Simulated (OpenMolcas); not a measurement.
**Geometry relaxation of SiF2 (part 1 of 4)**

System: SiF2, SMILES F[Si]F.
Method: PBE0/def2-SVP, RKS (OpenMolcas 26.06).

The geometry comes from this level: PBE0-D4/def2-TZVP.

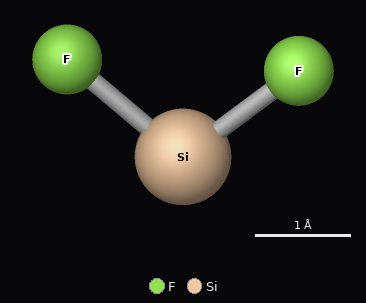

The input geometry (ball-and-stick view, seen at a tilt). Bond lengths as drawn: F–Si 1.60 Å.

**Results in brief**

```json
{"quantity": "outcome", "value": "converged"}
{"quantity": "total energy", "value": "−488.694992 hartree"}
{"quantity": "basis functions", "value": "46"}
{"quantity": "HOMO", "value": "−8.32 eV"}
{"quantity": "LUMO", "value": "−2.10 eV"}
{"quantity": "dipole moment", "value": "1.19 debye"}
{"quantity": "zero-point energy", "value": "0.004764 hartree"}
{"quantity": "wavenumbers, lowest and highest", "value": "334 and 890 cm⁻¹"}
{"quantity": "hardware", "value": "1 thread of AMD EPYC (Zen 3), 176 GiB of memory available, shared host"}
{"quantity": "wall time", "value": "49 s"}
{"quantity": "peak memory", "value": "0.38 GiB"}
```

**Input file**
```
* F2Si Kohn-Sham DFT

&GATEWAY
 BASLIB=$CurrDir
 COORD
 3
 bohr
 F      0.31426145     2.35611053     0.43350317
 Si    -1.12419807    -0.08768329    -0.62379859
 F      0.80993662    -2.26842724     0.19029542
 BASIS=def2-SVP
 GROUP=NoSym
>>> EXPORT MOLCAS_MAXITER=50
>>> Do While

&SEWARD

&SCF
 KSDFT=PBE0
 PRORBITALS=0

&SLAPAF
>>> EndDo
>>> COPY $Project.Opt.xyz $CurrDir/final.xyz
>>> COPY $Project.slapaf.h5 $CurrDir/final.slapaf.h5

&MCKINLEY
```

Launched with:
```bash
export MOLCAS_MEM=1860
pymolcas job.inp > job.log
```

**Output**
```
--- Start Module: gateway ---

                                              &GATEWAY

                       available to each process: 1.9 GB of memory, 1 thread

 Basis Set     1 Label: F.DEF2-SVP
 Basis set is read from library:.
 basistype.tbl is not found

 Basis Set     2 Label: SI.DEF2-SVP
 Basis set is read from library:.
 basistype.tbl is not found

 Basis Set     3 Label: F.DEF2-SVP
 Basis set is read from library:.
 basistype.tbl is not found

++    Symmetry information:
      ---------------------

                    Character Table for C1

                             E
                    a        1  x, y, xy, Rz, z, xz, Ry, yz, Rx, I
--

++    Basis set information:
      ----------------------

      Basis set label: F.DEF2-SVP.........

      Electronic valence basis set:
      ------------------
      Associated Effective Charge   9.000000 au
      Associated Actual Charge      9.000000 au
      Nuclear Model: Point charge

      Shell  nPrim  nBasis  Cartesian Spherical Contaminant
         s       7       3        X
         p       4       2        X
         d       1       1                 X

      Basis set label: SI.DEF2-SVP.........

      Electronic valence basis set:
      ------------------
      Associated Effective Charge  14.000000 au
      Associated Actual Charge     14.000000 au
      Nuclear Model: Point charge

      Shell  nPrim  nBasis  Cartesian Spherical Contaminant
         s      10       4        X
         p       7       3        X
         d       1       1                 X

      Basis set label: F.DEF2-SVP.........

      Electronic valence basis set:
      ------------------
      Associated Effective Charge   9.000000 au
      Associated Actual Charge      9.000000 au
      Nuclear Model: Point charge

      Shell  nPrim  nBasis  Cartesian Spherical Contaminant
         s       7       3        X
         p       4       2        X
         d       1       1                 X
--

++    Molecular structure info:
      -------------------------

                    ************************************************
                    **** Cartesian Coordinates / bohr, angstrom ****
                    ************************************************

     Center  Label                x              y              z                     x              y              z
        1      F1               0.314261       2.356111       0.433503              0.166300       1.246800       0.229400
        2      SI2             -1.124198      -0.087683      -0.623799             -0.594900      -0.046400      -0.330100
        3      F3               0.809937      -2.268427       0.190295              0.428600      -1.200400       0.100700

                    ***************************************
                    *    InterNuclear Distances / bohr    *
                    ***************************************

               1 F1            2 SI2           3 F3
    1 F1       0.000000
    2 SI2      3.026414        0.000000
    3 F3       4.657381        3.026429        0.000000

                    *******************************************
                    *    InterNuclear Distances / angstrom    *
                    *******************************************

               1 F1            2 SI2           3 F3
    1 F1       0.000000
    2 SI2      1.601509        0.000000
    3 F3       2.464580        1.601517        0.000000
--

            Nuclear Potential Energy            100.65841376 au

--- Stop Module: gateway /rc=_RC_ALL_IS_WELL_ ---

>>> EXPORT MOLCAS_MAXITER = 50

--- Start Module: seward ---

                                              &SEWARD

                       available to each process: 1.9 GB of memory, 1 thread

               SEWARD will generate:
                  Multipole Moment integrals up to order  2
                  Kinetic Energy integrals
                  Nuclear Attraction integrals (point charge)
                  One-Electron Hamiltonian integrals
                  Velocity integrals
                  Orbital angular momentum around ( -0.1530  -0.0119  -0.0849 )
                  Velocity quadrupole around ( -0.1530  -0.0119  -0.0849 )
                  Two-Electron Repulsion integrals

                   Integrals are discarded if absolute value <: 1.00E-14
                   Integral cutoff threshold is set to       <: 1.00E-16

            Nuclear Potential Energy            100.65841376 au

      Basis set specifications :
      Symmetry species         a
      Basis functions           46

--- Stop Module: seward /rc=_RC_ALL_IS_WELL_ ---
--- Module seward spent 1 second ---

--- Start Module: scf ---

                                                &SCF

                       available to each process: 1.9 GB of memory, 1 thread

 ###############################################################################
 ###     Minimized-density-differences option turned off!                    ###
 ###############################################################################
++    Input section:
      --------------

      Header of the integral files:

      Cartesian coordinates in angstrom:
      -----------------------------------------------------
      No.  Label        X            Y            Z
      -----------------------------------------------------
       1   F1         0.16630000   1.24680000   0.22940000
       2   SI2       -0.59490000  -0.04640000  -0.33010000
       3   F3         0.42860000  -1.20040000   0.10070000
      -----------------------------------------------------
      Nuclear repulsion energy =  100.65841376
--

++    Orbital specifications:
      -----------------------

      Symmetry species               1
                                     a
      Frozen orbitals                0
      Occupied orbitals             16
      Secondary orbitals            30
      Deleted orbitals               0
      Total number of orbitals      46
      Number of basis functions     46
--

      Molecular charge                           0.000

      Numerical integration parameters
      --------------------------------
      Radial quadrature type:                         MHL
      Size of radial grid:                            75
      Lebedev angular grid:                           29
      Angular grid pruned with the crowding factor:  3.00E+00
                                 and fading factor:  6.00E+00
      Screening threshold for integral computation:   1.00E-11
      Radial quadrature accuracy:                     1.00E-25
      Maximum batch size:                             128
      AO values are stored on disk
      The same grid will be used for all iterations.

      DFT functional specifications
      -----------------------------
      Using Libxc version: 6.2.2
      Please cite the following reference:
      S. Lehtola, C. Steigemann, M. J.T. Oliveira, and M. A.L. Marques.,  SoftwareX 7, 1–5 (2018) doi:10.1016/j.softx.2017.11.002

      * PBEH (PBE0)

++    Optimization specifications:
      ----------------------------

      SCF Algorithm: Conventional
      D(i)-D(i-1) density differences are used
      Number of density matrices in core                 5
      Maximum number of NDDO SCF iterations            400
      Maximum number of HF SCF iterations              400
      Threshold for SCF energy change             1.00E-09
      Threshold for density matrix                1.00E-04
      Threshold for Fock matrix                   1.50E-04
      Threshold for linear dependence             1.00E-09
      Threshold at which DIIS is turned on        1.50E-01
      Maximum depth in the DIIS procedure                5
      Maximum depth in the BFGS Hessian update          30
      Threshold at which QNR/C2DIIS is turned on  7.50E-02
      Threshold for Norm(delta) (QNR/C2DIIS)      1.00E-03
      All orbitals punched on: SCFORB
--

      Input vectors read from INPORB
      Orbital file label: *Guess orbitals

++ Convergence information
                                   PBE0       iterations: Energy and convergence statistics

Iter     Tot. PBE0       One-elec.       Two-elec.     Energy      Max Dij or  Max Fij      DNorm      TNorm      AccCon     Time
         Energy          Energy          Energy        Change      Delta Norm                                                in Sec.
   1  -488.462046089  -913.175259401   324.054799554   0.00E+00    5.27E-01*   1.27E-01*    7.91E+00   1.24E+02   None         0.
   2  -488.383091458  -907.237705882   318.196200666   7.90E-02*   8.22E-02*   8.37E-02*    2.48E+00   1.23E+02   EDIIS        0.
   3  -488.687065455  -912.424121562   323.078642349  -3.04E-01*   3.30E-02*   1.64E-02*    8.47E-01   1.24E+02   c2DIIS       0.
   4  -488.693816777  -911.226765419   321.874534884  -6.75E-03*   1.41E-02*   7.09E-03*    2.17E-01   1.23E+02   QNRc2DIIS    0.
   5  -488.694008827  -911.637087196   322.284664610  -1.92E-04*   6.93E-03*   5.07E-03*    7.67E-02   1.24E+02   QNRc2DIIS    0.
   6  -488.694139623  -911.452660949   322.100107568  -1.31E-04*   2.50E-03*   1.43E-03*    2.61E-02   1.24E+02   QNRc2DIIS    0.
   7  -488.694162932  -911.462668946   322.110092256  -2.33E-05*   8.71E-05    3.50E-05     1.31E-02   1.24E+02   QNRc2DIIS    0.
   8  -488.694162943  -911.462671072   322.110094371  -1.11E-08*   1.24E-05    7.08E-06     4.46E-04   1.24E+02   QNRc2DIIS    0.
   9  -488.694162943  -911.462492005   322.109915304  -3.43E-10    1.38E-06    4.19E-07     9.15E-05   1.24E+02   QNRc2DIIS    0.

       Convergence after   9 Iterations
--

 *****************************************************************************************************************************
 *                                             SCF/KS-DFT Program, Final results                                             *
 *                                                       Final Results                                                       *
 *****************************************************************************************************************************

::    Total KS-DFT energy                            -488.6941629432
      One-electron energy                            -911.4624920055
      Two-electron energy                             322.1099153045
      Nuclear repulsion energy                        100.6584137578
      Kinetic energy (interpolated)                   487.0946393062
      Virial theorem                                    1.0032838046
      Total spin, S(S+1)                                0.0000000000
      Total spin, S                                     0.0000000000
      Max non-diagonal density matrix element           0.0000014042
      Max non-diagonal Fock matrix element              0.0000001518

      No orbitals printed

++    Molecular charges:
      ------------------

      Mulliken charges per centre
      ---------------------------

                F1      SI2     F3
      Total    9.3306 13.3388  9.3306

      N-E     -0.3306  0.6612 -0.3306

      Total electronic charge=   32.000000

      Total            charge=   -0.000000
--

++    Molecular properties:
      ---------------------

      Charge (e):
                      =   -0.0000
      Dipole Moment (debye):
      Origin of the operator (angstrom)=   -0.0810   -0.0063   -0.0449
                   X= -8.6427E-01               Y= -6.7388E-02               Z= -4.7957E-01           Total=  9.9070E-01
      Quadrupole Moment (debye*angstrom):
      Origin of the operator (angstrom)=   -0.0810   -0.0063   -0.0449
                  XX= -2.2454E+01              XY=  3.1824E-01              XZ= -1.5909E+00              YY= -2.4588E+01
                  YZ= -3.9418E-01              ZZ= -2.0390E+01
      In traceless form (debye*angstrom)
                  XX=  3.4493E-02              XY=  4.7736E-01              XZ= -2.3864E+00              YY= -3.1659E+00
                  YZ= -5.9128E-01              ZZ=  3.1314E+00
--

--- Stop Module: scf /rc=_RC_ALL_IS_WELL_ ---
--- Module scf spent 2 seconds ---

--- Start Module: slapaf ---

                                              &SLAPAF

                       available to each process: 1.9 GB of memory, 1 thread

--- Stop Module: slapaf /rc=_RC_INVOKED_OTHER_MODULE_ ---

--- Start Module: alaska ---

                                              &ALASKA

                       available to each process: 1.9 GB of memory, 1 thread

                     Threshold for contributions to the gradient: 1.000E-07

                    ********************************************
                    * Symmetry Adapted Cartesian Displacements *
                    ********************************************

           Irreducible representation : a
           Basis function(s) of irrep: x, y, xy, Rz, z, xz, Ry, yz, Rx, I

 Basis Label        Type   Center Phase
   1   F1           x         1     1
   2   F1           y         1     1
   3   F1           z         1     1
   4   SI2          x         2     1
   5   SI2          y         2     1
   6   SI2          z         2     1
   7   F3           x         3     1
   8   F3           y         3     1
   9   F3           z         3     1

                     No automatic utilization of translational and rotational invariance of the energy is employed.

 DFT contribution computed for a moving grid.

 Conventional ERI gradients!

 **************************************************
 *              Molecular gradients               *
 **************************************************

  Irreducible representation: a
 ------------------------------------------------------------------------------------------
                              X                       Y                       Z
 ------------------------------------------------------------------------------------------
  F1               -8.54507145912109E-03   -1.40259484436172E-02   -6.22623471195283E-03
  SI2               1.99264775386183E-02    1.55871423159248E-03    1.10573696815024E-02
  F3               -1.13814060795114E-02    1.24672342119982E-02   -4.83113496955667E-03
 ------------------------------------------------------------------------------------------

--- Stop Module: alaska /rc=_RC_ALL_IS_WELL_ ---
--- Module alaska spent 1 second ---

--- Start Module: slapaf ---

                                              &SLAPAF

                       available to each process: 1.9 GB of memory, 1 thread

++       Slapaf input parameters:
         ------------------------

 Maximum number of iterations:                50
 Convergence test a la Schlegel.
 Convergence criterion on gradient/para.<=: 3.0E-04
 Convergence criterion on step/parameter<=: 3.0E-04
 Convergence criterion on energy change <=: 0.0E+00
 Parameters for step-restricted optimization
 Maximum step length (initial seed):       3.00E-01

 -RFO activated with parameters:
   Maximum number of data points used in RFO:      5
 Line search is performed

 -Optimization for minimum.
  Optimization method: RS-RFO.

 -Initial Hessian guessed by Hessian Model Function (HMF).
  HMF augmented with weak interactions.

 -Hessian update method: Broyden-Fletcher-Goldfarb-Shanno
  Maximum number of points in Hessian update:  5

 -Relaxation will be done on non-redundant internal coordinates, based on
  force constant weighted redundant internal coordinates.

--

 ******************************************
 * Statistics of the internal coordinates *
 ******************************************
 Translations and Rotations:         0
 Bonds                     :         2
 Angles                    :         1
 Torsions                  :         0
 Out-of-plane angles       :         0
```
